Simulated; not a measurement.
# Run report: InP, geometry relaxation

InP (P6₃mc, 4 atoms in the cell), computed with DFT PBE, scalar-relativistic, plane waves, PAW, no spin polarisation.

The structure was made by swapping elements on the sites of another compound; it need not be a known phase. It belongs to a series of runs on one base structure; here: As -> P on all its sites, cell and atoms relaxed.

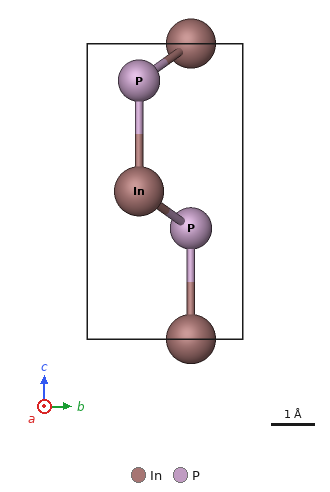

**Figure 1.** The starting structure (ball-and-stick view of the cell of the calculation, along the a axis).

### Input
```yaml
crystal:
  lattice:
    - [4.2298669036, 0.0, 0.0]
    - [-2.1149334518, 3.6631721931, 0.0]
    - [0.0, 0.0, 6.9506190033]
  atoms:
    - { symbol: In, position: [0.6666666667, 0.3333333333, 0.5004906675] }
    - { symbol: In, position: [0.3333333333, 0.6666666667, 0.0004906675] }
    - { symbol: P, position: [0.6666666667, 0.3333333333, 0.8750093325] }
    - { symbol: P, position: [0.3333333333, 0.6666666667, 0.3750093325] }
basis:
  ecutwfc: 420
kpoints:
  mp_grid: { grid: [12, 12, 6] }
hamiltonian:
  xc: pbe
scf:
  occupations: { method: gaussian, width: 0.02 }
output:
  forces: true
  stress: true
  eigenvalues: true
relax:
  adjacent_minimum: "off"
  f_tol: 0.01
  max_steps: 60
  cell: { stress_tol: 0.1 }
```

Hardware: 1 thread of AMD EPYC (Zen 3), 64 GiB of memory available, shared host.

Run as:
```bash
dft run input.yaml --threads 1 --pin off --max-ram 2560MiB --backend cpu --events-out ev --progress --plain --runs-dir out
```

### What the program printed
```
Engine: dft, x86_64-unknown-linux-gnu
Pseudopotentials: kind: paw
Pseudopotential: In, paw, valence charge 13, recommended cutoff 420 eV (normal), In.paw
Pseudopotential: P, paw, valence charge 5, recommended cutoff 420 eV (normal), P.paw
Functional definition: PBE
  parameter kappa = 0.804
  parameter beta = 0.06672455060314922
  exchange = pbe_x(kappa = kappa, mu = beta*pi^2/3)
  correlation = pbe_c(beta = beta)
Crystal: 4 atoms, lattice volume = 107.698 Å³
Basis set: ecut = 420 eV, 2093 PW (Γ), exchange–correlation on 60×60×96 points (8 copies of the dense FFT grid, shifted against one another)
Bands: 22, of which v1, the nominal top of the filled ones, is band 18 counted from 1 (17 counted from 0)
Symmetry: 12 space group operations
Space group: P63mc (ITA 186), of the structure as read, at distance tolerance 4.8e-5 Å
k-points: 76 of 864 (time reversal used)
Non-local potential: In, projectors of the file, l = 0: 2, l = 1: 2, l = 2: 2, l = 3: 2
Non-local potential: P, projectors of the file, l = 0: 2, l = 1: 2, l = 2: 2
PAW form: soft (Blöchl's): semilocal exchange-correlation on the pseudo side does not see the compensation charge
PAW one-centre angular grid: In, 590 points (default); XC on 64 Gauss nodes
PAW one-centre angular grid: P, 110 points (default); XC on 64 Gauss nodes
Initial density: superposition of atomic densities (neutral atoms: chi_scale 0, normalization atom), corrected by the library's trained network
Initial wavefunctions: pseudopotential atomic-orbital guess
Functional: x = pbe(κ = 0.804, μ = 0.2195149727645171), c = pbe(β = 0.06672455060314922)
SCF iter   1: F=—  HF=-12707.995328 eV  |F-HF|=—  |Δ(HF+E_count)|=         —  Δρ=1.83e-3  dr2=7.85e-3  ethr=1.77e-3  ⟨swp⟩=7.2  Hψ=9013  notcnv=0
preconditioner: auto → Resta (q_TF=auto, 2.273 Å⁻¹)  ε∞=3.7  [insulator: Δε(μ)=0.382 eV  Ē_g=13.071 eV  σ=0.020 eV  W_gap=1.00  n_scr=22 (ndim 8)  ℏωp=21.5 eV  f_vac=0.040  D(μ)=0.00/eV (n_scr^D=0)  ε∞_Penn≈3.7]
SCF iter   2: F=—  HF=-12707.989210 eV  |F-HF|=—  |Δ(HF+E_count)|=   6.12e-3  Δρ=9.20e-4  dr2=1.15e-3  ethr=2.18e-5  ⟨swp⟩=2.5  Hψ=3994  notcnv=0
SCF iter   3: F=—  HF=-12707.989081 eV  |F-HF|=—  |Δ(HF+E_count)|=   1.29e-4  Δρ=2.97e-4  dr2=1.83e-4  ethr=3.19e-6  ⟨swp⟩=3.0  Hψ=3099  notcnv=0
SCF iter   4: F=—  HF=-12707.989158 eV  |F-HF|=—  |Δ(HF+E_count)|=   7.72e-5  Δρ=1.37e-4  dr2=2.91e-5  ethr=5.08e-7  ⟨swp⟩=2.0  Hψ=2112  notcnv=0
SCF iter   5: F=—  HF=-12707.989190 eV  |F-HF|=—  |Δ(HF+E_count)|=   3.14e-5  Δρ=2.58e-5  dr2=8.56e-7  ethr=8.09e-8  ⟨swp⟩=3.0  Hψ=3289  notcnv=0
SCF iter   6: F=-12707.989191 eV  HF=-12707.989191 eV  |F-HF|=9.82e-8  |Δ(HF+E_count)|=   1.37e-6  Δρ=4.31e-6  dr2=2.92e-8  ethr=2.78e-10  ⟨swp⟩=7.9  Hψ=8522  notcnv=0
SCF 1 converged in 6 iterations: F = -12707.989191 eV  dr2 = 2.92e-8
  greatest PAW one-centre occupation: 0.981 electrons in one spin orbital (limit 2), on the In atom at site 1 (counted from 0), in its partial waves of l = 2
relax step   1: F+E_penalty+E_count = -12707.98919114 eV  Δ(F+E_penalty+E_count) = +0.000e0 eV  max|allowed force component| = 5.230e-3 eV/Å  Δτ_max = 0.0000 Å  P = -1.010 GPa  Ω = 107.698 Å³  (6 SCF iters, dr2 threshold 1.00e-7 eV, accepted)
Crystal: 4 atoms, lattice volume = 105.274 Å³
Basis set: ecut = 420 eV, 2033 PW (Γ), exchange–correlation on 60×60×96 points (8 copies of the dense FFT grid, shifted against one another)
Initial density: handed on by an earlier stage of this run
Initial wavefunctions: those handed on with the density
iter 1 solved again at ethr=5.27e-6 eV; its pass at ethr=3.10e-3 eV (dr2=1.90e-3 eV) is discarded
SCF iter   1: F=—  HF=-12707.995734 eV  |F-HF|=—  |Δ(HF+E_count)|=         —  Δρ=9.73e-4  dr2=1.86e-3  ethr=5.27e-6  ⟨swp⟩=2.0  Hψ=10784  notcnv=0
preconditioner: auto → Resta (q_TF=auto, 2.282 Å⁻¹)  ε∞=3.7  [insulator: Δε(μ)=0.541 eV  Ē_g=13.133 eV  σ=0.020 eV  W_gap=1.00  n_scr=22 (ndim 8)  ℏωp=21.7 eV  f_vac=0.031  D(μ)=0.00/eV (n_scr^D=0)  ε∞_Penn≈3.7]
SCF iter   2: F=—  HF=-12707.995294 eV  |F-HF|=—  |Δ(HF+E_count)|=   4.40e-4  Δρ=4.53e-4  dr2=3.51e-4  ethr=5.17e-6  ⟨swp⟩=2.0  Hψ=2063  notcnv=0
SCF iter   3: F=—  HF=-12707.995274 eV  |F-HF|=—  |Δ(HF+E_count)|=   1.92e-5  Δρ=1.37e-4  dr2=3.12e-5  ethr=9.74e-7  ⟨swp⟩=2.0  Hψ=2217  notcnv=0
SCF iter   4: F=—  HF=-12707.995297 eV  |F-HF|=—  |Δ(HF+E_count)|=   2.24e-5  Δρ=3.23e-5  dr2=1.90e-6  ethr=8.66e-8  ⟨swp⟩=2.0  Hψ=2222  notcnv=0
SCF iter   5: F=-12707.995300 eV  HF=-12707.995299 eV  |F-HF|=4.17e-7  |Δ(HF+E_count)|=   2.43e-6  Δρ=1.30e-5  dr2=1.75e-7  ethr=1.11e-9  ⟨swp⟩=7.1  Hψ=8317  notcnv=0
SCF 2 converged in 5 iterations: F = -12707.995300 eV  dr2 = 1.75e-7
relax step   2: F+E_penalty+E_count = -12707.99529971 eV  Δ(F+E_penalty+E_count) = -6.109e-3 eV  max|allowed force component| = 4.392e-3 eV/Å  Δτ_max = 0.0016 Å  P = +0.303 GPa  Ω = 105.274 Å³  energy of the carried Pulay correction = +5.120e-4 eV  (5 SCF iters, dr2 threshold 4.00e-7 eV, accepted)
Crystal: 4 atoms, lattice volume = 105.819 Å³
Basis set: ecut = 420 eV, 2057 PW (Γ), exchange–correlation on 60×60×96 points (8 copies of the dense FFT grid, shifted against one another)
iter 1 solved again at ethr=2.85e-7 eV; its pass at ethr=3.10e-3 eV (dr2=1.03e-4 eV) is discarded
SCF iter   1: F=—  HF=-12707.995734 eV  |F-HF|=—  |Δ(HF+E_count)|=         —  Δρ=2.40e-4  dr2=1.04e-4  ethr=2.85e-7  ⟨swp⟩=3.0  Hψ=10489  notcnv=0
preconditioner: auto → Resta (q_TF=auto, 2.280 Å⁻¹)  ε∞=3.7  [insulator: Δε(μ)=0.500 eV  Ē_g=13.120 eV  σ=0.020 eV  W_gap=1.00  n_scr=22 (ndim 8)  ℏωp=21.7 eV  f_vac=0.034  D(μ)=0.00/eV (n_scr^D=0)  ε∞_Penn≈3.7]
SCF iter   2: F=—  HF=-12707.995703 eV  |F-HF|=—  |Δ(HF+E_count)|=   3.01e-5  Δρ=1.13e-4  dr2=1.95e-5  ethr=2.85e-7  ⟨swp⟩=2.0  Hψ=2038  notcnv=0
SCF iter   3: F=—  HF=-12707.995702 eV  |F-HF|=—  |Δ(HF+E_count)|=   1.84e-6  Δρ=3.26e-5  dr2=1.61e-6  ethr=5.40e-8  ⟨swp⟩=2.0  Hψ=2183  notcnv=0
SCF iter   4: F=-12707.995702 eV  HF=-12707.995702 eV  |F-HF|=8.17e-8  |Δ(HF+E_count)|=   8.02e-7  Δρ=9.26e-6  dr2=1.47e-7  ethr=8.52e-10  ⟨swp⟩=7.0  Hψ=8272  notcnv=0
SCF 3 converged in 4 iterations: F = -12707.995702 eV  dr2 = 1.47e-7
relax step   3: F+E_penalty+E_count = -12707.99570249 eV  Δ(F+E_penalty+E_count) = -4.028e-4 eV  max|allowed force component| = 6.465e-4 eV/Å  Δτ_max = 0.0009 Å  P = -0.009 GPa  Ω = 105.819 Å³  energy of the carried Pulay correction = +3.958e-4 eV  (4 SCF iters, dr2 threshold 3.07e-7 eV, accepted)
Initial wavefunctions: pseudopotential atomic-orbital guess (no wavefunctions were taken with the density)
iter 1 solved again at ethr=8.38e-7 eV; its pass at ethr=3.10e-3 eV (dr2=3.02e-4 eV) is discarded
SCF iter   1: F=—  HF=-12707.995317 eV  |F-HF|=—  |Δ(HF+E_count)|=         —  Δρ=2.30e-5  dr2=2.11e-7  ethr=8.38e-7  ⟨swp⟩=3.2  Hψ=13440  notcnv=0
eigensolver tolerance schedule: the retry pair's looser diagonalisation over-reported the residual by 1427.77 of it (diagonalisation noise at 0.63 of the residual, at the tolerance the schedule requests for it); recorded, not acted on — ethr = c·dr2/N_el stays at c = 1.0e-1
preconditioner: auto → Resta (q_TF=auto, 2.280 Å⁻¹)  ε∞=3.7  [insulator: Δε(μ)=0.501 eV  Ē_g=13.119 eV  σ=0.020 eV  W_gap=1.00  n_scr=22 (ndim 8)  ℏωp=21.7 eV  f_vac=0.034  D(μ)=0.00/eV (n_scr^D=0)  ε∞_Penn≈3.7]
SCF iter   2: F=—  HF=-12707.995311 eV  |F-HF|=—  |Δ(HF+E_count)|=   5.72e-6  Δρ=1.36e-5  dr2=8.80e-8  ethr=5.86e-10  ⟨swp⟩=3.4  Hψ=4017  notcnv=0
SCF iter   3: F=—  HF=-12707.995311 eV  |F-HF|=—  |Δ(HF+E_count)|=   1.25e-7  Δρ=6.05e-6  dr2=2.20e-8  ethr=2.44e-10  ⟨swp⟩=2.0  Hψ=3040  notcnv=0
SCF iter   4: F=—  HF=-12707.995311 eV  |F-HF|=—  |Δ(HF+E_count)|=   8.80e-9  Δρ=3.09e-6  dr2=5.68e-9  ethr=6.10e-11  ⟨swp⟩=2.0  Hψ=2473  notcnv=0
SCF iter   5: F=—  HF=-12707.995311 eV  |F-HF|=—  |Δ(HF+E_count)|=   7.13e-9  Δρ=3.01e-6  dr2=4.88e-9  ethr=1.58e-11  ⟨swp⟩=2.0  Hψ=3050  notcnv=0
SCF iter   6: F=—  HF=-12707.995311 eV  |F-HF|=—  |Δ(HF+E_count)|=   1.79e-9  Δρ=1.71e-6  dr2=1.56e-9  ethr=1.36e-11  ⟨swp⟩=2.1  Hψ=2786  notcnv=0
SCF iter   7: F=—  HF=-12707.995311 eV  |F-HF|=—  |Δ(HF+E_count)|=  7.71e-10  Δρ=5.87e-7  dr2=1.77e-10  ethr=4.34e-12  ⟨swp⟩=2.0  Hψ=2503  notcnv=0
SCF iter   8: F=-12707.995311 eV  HF=-12707.995311 eV  |F-HF|=1.82e-12  |Δ(HF+E_count)|=  1.04e-10  Δρ=1.03e-7  dr2=5.46e-12  ethr=1.00e-12  ⟨swp⟩=5.2  Hψ=7310  notcnv=0
SCF 4 converged in 8 iterations: F = -12707.995311 eV  dr2 = 5.46e-12
relax step   4: F+E_penalty+E_count = -12707.99531113 eV  Δ(F+E_penalty+E_count) = +3.914e-4 eV  max|allowed force component| = 6.424e-4 eV/Å  Δτ_max = 0.0000 Å  P = -0.009 GPa  Ω = 105.819 Å³  stress off target by 1.90e-2 GPa  SCF on the basis re-selected at this cell (its energy is not comparable with the rows above)  (8 SCF iters)
```

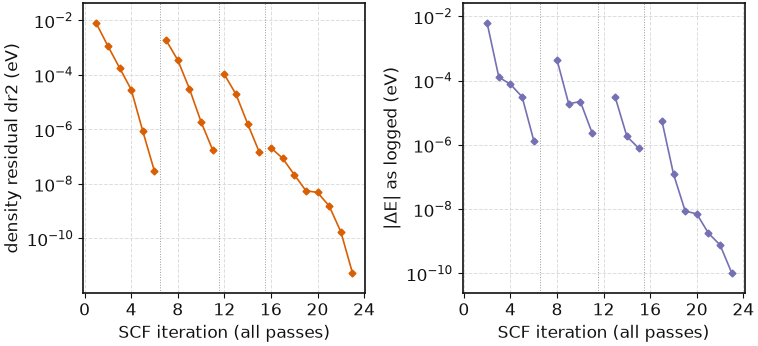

**Figure 2.** Convergence of the self-consistent field: density residual dr2 and size of the energy change against the SCF iteration. The dotted lines part the SCF passes of the relaxation: geometry steps, rejected trials and re-solves on a re-selected basis. The passes take 6, 5, 4 and 8 iterations.

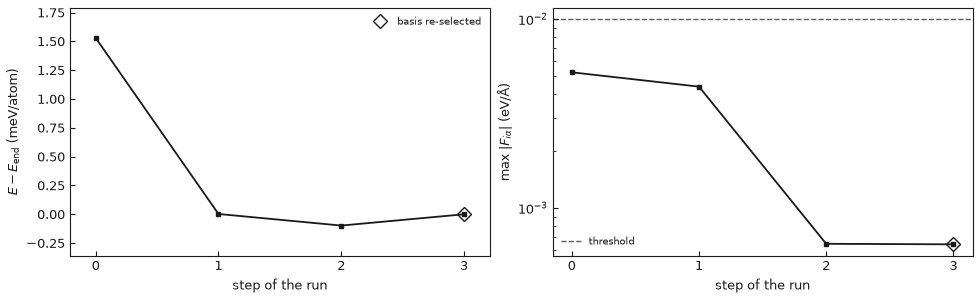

**Figure 3.** Progress of the relaxation, step by step (the first geometry is step 0 here and step 1 in the log).

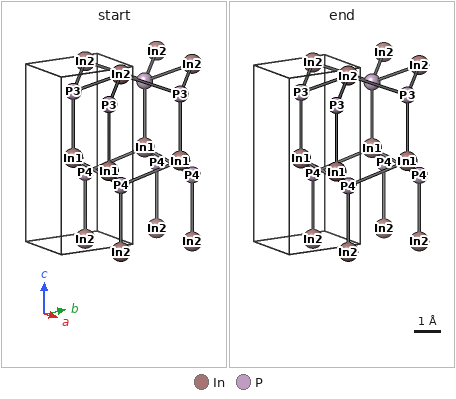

**Figure 4.** Before (left) and after (right) the relaxation, at one scale (ball-and-stick view of the cell of the calculation, repeated 2 × 2 × 1, seen slightly off an axis). No atom moves by more than 0.005 Å relative to the cell. The volume changes by −1.7 %, with a = b 4.230 → 4.207 Å (−0.5 %), c 6.951 → 6.905 Å (−0.7 %). Among the contacts that change: In1–P3 2.603 → 2.587 Å, In1–P4 2.593 → 2.578 Å. The space group stays P6_3mc (No. 186). After 2 geometry steps the energy has fallen by 1.6 meV per atom. The largest force component goes from 0.0052 to 0.00064 eV/Å. The pressure goes from −1.01 to −0.01 GPa. A last SCF at the same geometry on a re-selected plane-wave basis shifts the energy by +0.1 meV per atom. (Atoms are counted from 1 in the order of the input.)

```
basis re-selected at this cell: Δ(F+E_penalty+E_count) = +3.914e-4 eV, ΔP = -0.000 GPa vs the last step (what re-selecting the basis moved, of the pressure what is left beyond the Pulay correction that the steps carried, after the strain that the cell walked since its last selection, with what the two solves' SCF thresholds leave and, on support functions, any second-order correction that the steps lacked; it is no measure of the basis error at this ecutwfc). This SCF's stress stands 1.90e-2 GPa from its target on what of the cell is left free (relax.cell.stress_tol is 1.00e-1 GPa) and its largest allowed force component is 6.42e-4 eV/Å (relax.f_tol is 1.00e-2 eV/Å): within both
SCF converged after 8 iterations
Free energy (F): -12707.995311 eV
Harris-Foulkes:  -12707.995311 eV  (|F-HF|=1.82e-12)
Internal energy: -12707.995311 eV  (E = F + TS)
E sigma→0 (E₀):  -12707.995311 eV
Fermi energy:    6.671830 eV
--- Per-component energies (eV) ---
  E_band       = -122.360629
  E_kinetic    = 624.472391
  E_local      = -2861.388676  (includes V_loc(G=0)·N_el)
  E_nonlocal   = 802.628230
  E_hartree    = 1127.344618
  E_xc         = -551.991537
  E_vxc        = -318.121148  (∫ρ·V_xc dr)
  E_paw        = -9450.354532  (= ΣΔE_a)
  E_vpaw       = -624.640591  (= ΣTr[D̂ρ^β])
  E_aug_tail   = 0.000057  (compensation charges beyond the density's cutoff)
  E_ewald      = -2398.705862
  E_smearing   = -0.000000  (= −TS)
  E_closure    = -0.000000  (closes the sum)
  Σ components = -12707.995311   (vs F -12707.995311, Δ=0.00e0)
--- Forces (eV/Å), atoms counted from 1 ---
  atom   1  In    -0.00000000     0.00000000    -0.00064238
  atom   2  In     0.00000000    -0.00000000    -0.00064238
  atom   3  P     -0.00000000     0.00000000     0.00064247
  atom   4  P      0.00000000    -0.00000000     0.00064247
  max |Σ_I F_I| component: 1.72e-7 eV/Å
--- Stress (GPa, compression-positive) ---
       -0.004714       0.000000       0.000000
        0.000000      -0.004714      -0.000000
        0.000000      -0.000000      -0.019028
  P = ⅓ Tr σ = -0.0095 GPa (-0.095 kbar)
--- Band table (eV; the first three rows and the last of 76) ---
  k-point 0: bands = ["-7.8152", "-7.7161", "-7.7110", "-7.7110", "-7.6920", "-7.6920", "-7.6019", "-7.6019", "-7.5732", "-7.5732", "-4.8151", "-3.2443", "0.9034", "5.4603", "5.4603", "6.3232", "6.4211", "6.4211", "6.9220", "7.5634", "10.3781", "10.3781"]
  k-point 1: bands = ["-7.8086", "-7.7229", "-7.7101", "-7.7101", "-7.6936", "-7.6936", "-7.5996", "-7.5996", "-7.5748", "-7.5748", "-4.7418", "-3.4097", "1.2025", "5.3919", "5.5144", "5.5144", "6.3429", "6.3429", "7.6339", "7.6970", "10.4472", "10.4472"]
  k-point 2: bands = ["-7.7907", "-7.7412", "-7.7072", "-7.7072", "-7.6977", "-7.6977", "-7.5938", "-7.5938", "-7.5795", "-7.5795", "-4.5277", "-3.7862", "1.9734", "4.1873", "5.6680", "5.6680", "6.1423", "6.1423", "7.8352", "8.2165", "10.6474", "10.6474"]
  k-point 75: bands = ["-7.8360", "-7.8360", "-7.6645", "-7.6645", "-7.6588", "-7.6588", "-7.5918", "-7.5918", "-7.5885", "-7.5885", "-2.7628", "-2.7628", "0.9348", "0.9348", "3.3827", "3.3827", "5.0573", "5.0573", "8.8979", "8.8979", "11.0978", "11.0978"]
--- Relaxed structure (3 steps of the walk, 3 accepted, 1 SCFs on fresh bases) ---
  F+E_penalty+E_count = -12707.99531113 eV   max|allowed force component| = 6.424e-4 eV/Å   (the final SCF, on the basis selected at the relaxed cell)
  cell:  # Å, volume = 105.8195 Å³
    - [4.206760345934711, 0.0, 0.0]
    - [-2.1033801729673556, 3.6431613272124728, -7.908498579379109e-34]
    - [0.0, 7.502917910412314e-34, 6.904615483184726]
  atoms:
    - { symbol: In, position: [0.6666666666666665, 0.3333333333333333, 0.5003955938426036] }
    - { symbol: In, position: [0.3333333333333333, 0.6666666666666666, 0.0003955938426034974] }
    - { symbol: P, position: [0.6666666666666665, 0.3333333333333333, 0.8751044061573966] }
    - { symbol: P, position: [0.3333333333333333, 0.6666666666666666, 0.3751044061573965] }
```

### Trajectory as extended XYZ (Å, eV, eV/Å), 4 frames, from step=1 to step=4
```
4
Lattice="4.2299 0.0000 0.0000 -2.1149 3.6632 0.0000 0.0000 0.0000 6.9506" Properties=species:S:1:pos:R:3:forces:R:3 step=1 energy=-12707.98919 pressure_GPa=-1.01
In    2.1149    1.2211    3.4787    0.0000   0.0000  -0.0052
In    0.0000    2.4421    0.0034    0.0000   0.0000  -0.0052
P     2.1149    1.2211    6.0819    0.0000   0.0000   0.0052
P     0.0000    2.4421    2.6065    0.0000   0.0000   0.0052
4
Lattice="4.2012 0.0000 0.0000 -2.1006 3.6383 0.0000 0.0000 0.0000 6.8872" Properties=species:S:1:pos:R:3:forces:R:3 step=2 energy=-12707.99530 pressure_GPa=0.30
In    2.1006    1.2128    3.4454    0.0000   0.0000   0.0044
In    0.0000    2.4256    0.0018    0.0000   0.0000   0.0044
P     2.1006    1.2128    6.0280    0.0000   0.0000  -0.0044
P     0.0000    2.4256    2.5844    0.0000   0.0000  -0.0044
4
Lattice="4.2068 0.0000 0.0000 -2.1034 3.6432 0.0000 0.0000 0.0000 6.9046" Properties=species:S:1:pos:R:3:forces:R:3 step=3 energy=-12707.99570 pressure_GPa=-0.01
In    2.1034    1.2144    3.4550    0.0000   0.0000  -0.0006
In    0.0000    2.4288    0.0027    0.0000   0.0000  -0.0006
P     2.1034    1.2144    6.0423    0.0000   0.0000   0.0006
P     0.0000    2.4288    2.5900    0.0000   0.0000   0.0006
4
Lattice="4.2068 0.0000 0.0000 -2.1034 3.6432 0.0000 0.0000 0.0000 6.9046" Properties=species:S:1:pos:R:3:forces:R:3 step=4 energy=-12707.99531 pressure_GPa=-0.01
In    2.1034    1.2144    3.4550    0.0000   0.0000  -0.0006
In    0.0000    2.4288    0.0027    0.0000   0.0000  -0.0006
P     2.1034    1.2144    6.0423    0.0000   0.0000   0.0006
P     0.0000    2.4288    2.5900    0.0000   0.0000   0.0006
```

### Key numbers

| quantity | value |
| --- | --- |
| outcome | converged |
| space group (tolerance 0.01 Å) | P6₃mc (186) |
| electrons treated | 36 |
| free energy | −12707.9953 eV |
| Fermi energy | 6.672 eV |
| gap on the k-point mesh | 0.50 eV |
| pressure | −0.01 GPa |
| final volume | 105.82 Å³ |
| largest force (length of the vector) at the end | 0.001 eV/Å |
| final cell | a = 4.207 Å, b = 4.207 Å, c = 6.905 Å, α = 90.00°, β = 90.00°, γ = 120.00° |
| wall time | 66 s |
| peak memory | 0.5 GiB |
